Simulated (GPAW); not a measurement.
# How MoSe2 absorbs and reflects light, part 2 of 2

Wanted: where MoSe2 starts to absorb, how strongly, and its refractive index. The cell comes from an older database entry, whose edges can differ from later determinations, mostly by under a per cent.

GPAW 26.7.0; DFT, PBE, plane-wave PAW (GPAW data sets), scalar-relativistic, RPA, optical limit.

So far. Step 2 (Ground state): There is a gap, 0.87 eV on this mesh (points off the mesh can give less), so no carriers' term is needed.

The database entry behind the starting cell has ideal inner coordinates that were not refined, so it need not match the best structure at ambient conditions.

**4. Dielectric function, RPA (continued)**

Re ε against photon energy:

```
photon energy (eV)   E ∥ x   E ∥ z
                 0    14.9    6.64
                 1    16.9    7.03
                 2    20.3    9.79
                 3    6.28    4.63
                 4    1.08    3.92
                 5   -1.99    4.52
                 6   -1.87    4.63
                 7   -2.30    5.37
                 8  -0.428    3.39
                 9   0.939    3.89
                10   0.247   0.470
                11   -1.37  -0.558
                12   -1.31   -1.33
                13   -1.13   -1.22
```

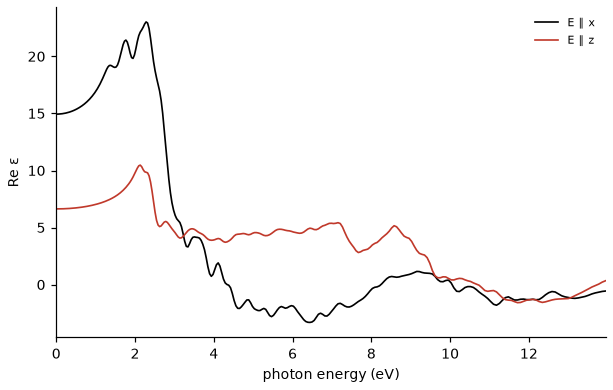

Re ε, plotted against photon energy.

The loss function −Im 1/ε at q → 0 has structure finer than the step of the table below, so its rows give means over 0.5 eV, whole bins alone (the curve runs from 0 to 14.0 eV). Peaks (eV: height): E ∥ x 8.27: 0.466, 12.50: 0.456; E ∥ z 13.60: 0.581.

Values under the direct gap are tails of Lorentzian lines. Table of loss function −Im 1/ε at q → 0 by energy loss; means over each step:

```csv
energy loss (eV),E ∥ x,E ∥ z
0.5,9.1e-4,9.8e-4
1.0,0.00250,0.00225
1.5,0.00864,0.00469
2.0,0.0160,0.0173
2.5,0.0256,0.0719
3.0,0.0445,0.107
3.5,0.0606,0.103
4.0,0.0690,0.123
4.5,0.0785,0.109
5.0,0.0965,0.0998
5.5,0.115,0.0959
6.0,0.128,0.0999
6.5,0.142,0.0948
7.0,0.196,0.0905
7.5,0.250,0.130
8.0,0.418,0.145
8.5,0.380,0.106
9.0,0.297,0.114
9.5,0.239,0.134
10.0,0.233,0.170
10.5,0.251,0.179
11.0,0.229,0.188
11.5,0.293,0.202
12.0,0.320,0.246
12.5,0.414,0.286
13.0,0.369,0.370
13.5,0.476,0.544
```

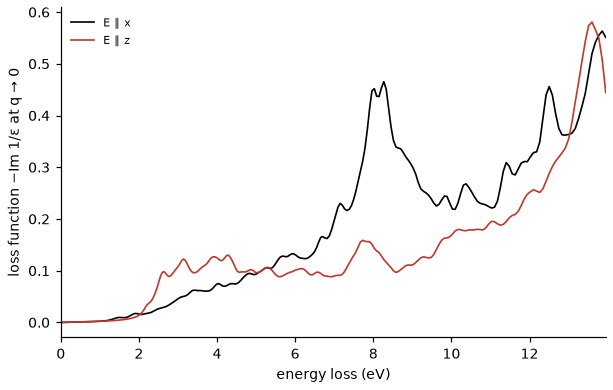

Loss function −Im 1/ε at q → 0, plotted against energy loss.

The reflectivity at normal incidence has structure finer than the step of the table below, so its rows give means over 1 eV, whole bins alone (the curve runs from 0 to 14.0 eV). Peaks (eV: height): E ∥ x 2.8: 51.1, 4.6: 49.3, 6.5: 49.6, 11.2: 41.3, 12.3: 39.0, 13.3: 38.5; E ∥ z 2.4: 31.1, 7.3: 26.0, 9.6: 34.1, 12.3: 39.1.

Table of reflectivity at normal incidence by photon energy; means over each step:

```csv
photon energy (eV),E ∥ x (%),E ∥ z (%)
1,37.4,20.6
2,44.0,26.8
3,48.8,22.4
4,46.5,18.0
5,47.2,16.9
6,45.7,18.5
7,44.4,22.5
8,28.4,21.1
9,19.5,28.5
10,28.0,31.9
11,35.4,34.4
12,36.7,37.9
13,34.6,34.8
```

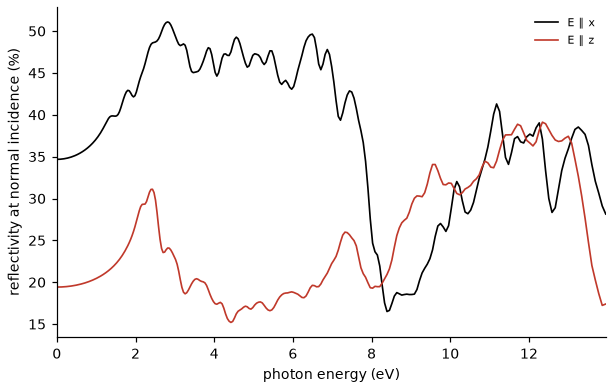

Reflectivity at normal incidence against photon energy.

The refractive index n and extinction k by photon energy:

```
photon energy (eV)  n, E ∥ x  k, E ∥ x  n, E ∥ z  k, E ∥ z
                 0      3.87         0      2.58         0
                 1      4.12    0.0800      2.65    0.0207
                 2      4.59     0.826      3.14     0.216
                 3      3.68      2.70      2.36     0.976
                 4      2.69      2.49      2.12     0.748
                 5      2.06      2.50      2.21     0.600
                 6      1.66      2.15      2.27     0.706
                 7     0.993      1.81      2.46     0.833
                 8     0.934      1.14      2.06     0.922
                 9      1.43      1.06      2.41      1.39
                10      1.54      1.45      1.79      1.65
                11      1.20      1.68      1.51      1.69
                12     0.856      1.43      1.09      1.59
                13     0.811      1.34     0.785      1.35
```

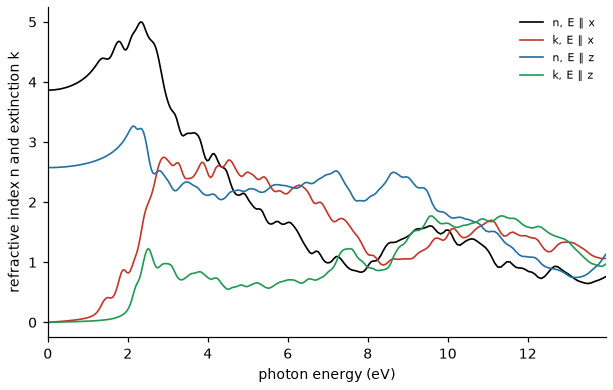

Refractive index n and extinction k against photon energy.

At chosen wavelengths:

```csv
wavelength (nm),n x,k x,R (%) x,1/α x,n z,k z,R (%) z,1/α z
1550,4.01,0.051,36.1,2.4 µm,2.62,0.015,20.1,8.2 µm
1064,4.24,0.130,38.3,649 nm,2.68,0.027,20.9,3.2 µm
800,4.40,0.409,40.0,156 nm,2.80,0.054,22.5,1.2 µm
633,4.54,0.845,42.2,60 nm,3.09,0.178,26.2,283 nm
532,5.00,1.488,47.7,28 nm,3.22,0.824,30.4,51 nm
405,3.57,2.647,48.8,12 nm,2.29,0.963,22.1,33 nm
193,1.29,2.230,49.5,6.9 nm,2.32,0.678,19.2,23 nm
```

Below the direct gap, k and the depth come from the tails of the Lorentzian lines, not from transitions.

Rows near the edge hang on the gap, which this functional as a rule makes too small, and phonon-assisted absorption is left out.

**5. Outcome**

```
electronic dielectric constant ε∞, mean over x, y and z (by symmetry where fewer were run) (RPA) : 12.2
main peak of Im epsilon, first axis                                                              : 2.79 eV
```

**Reading.** At this level (PBE, RPA) MoSe2 has a mean ε∞ = 12.2 and n = 4.01 at 1550 nm (E ∥ x), and Im ε peaks at 2.8 eV (E ∥ x). On the mesh the gap is 0.87 eV and the least direct gap 1.36 eV, so on this mesh the band edges lie at different points. Local fields change the static value along x from 15.75 to 14.94 (-5 %). Distinct maxima of Im ε, read by a parabola through the highest points, lie at 2.79 eV (23), 3.79 eV (16), 4.20 eV (14) and 10.06 eV (4.6) for E ∥ x. The static values by axis are 14.94 (x), 6.64 (z). Excitons and phonon-assisted transitions are missing; PBE gaps are as a rule too small, which pulls the onset down and ε∞ up. The sum runs over mesh points, so small or evenly spaced maxima can still be ripples of the mesh. In this version of GPAW the matrix elements of the optical limit are incomplete, which can lower ε − 1 by up to a tenth where first-row anions or d states rule, and shift it by more in d metals.

Measured cost of the runs behind these results (GPAW, PBE, MoSe2, 6 atoms, cutoff 550 eV), all on 1 thread of Arm Neoverse V1, shared host:

| run | k-mesh | local-field cutoff | wall time |
| --- | --- | --- | --- |
| SCF | 9×9×2 | – | 60 s |
| states at fixed density | 12×12×3 | – | 10 min |
| dielectric function | 12×12×3 | 50 eV | 91 s |

Each time is that of one step. Some steps read the files of earlier runs, which need not all be listed here.

[Machine, clock and banner lines and Python warnings are left out of the logs.]

[Logs are printed without paths, hosts, clocks, repeated set-up lines and the standing remarks that a program may print on its own settings, such as how far it seeks lower states.]

[Hosts, paths, dates, database ids (printed as entryN), source tags and the programs' standing remarks are cut or masked in the printed files.]
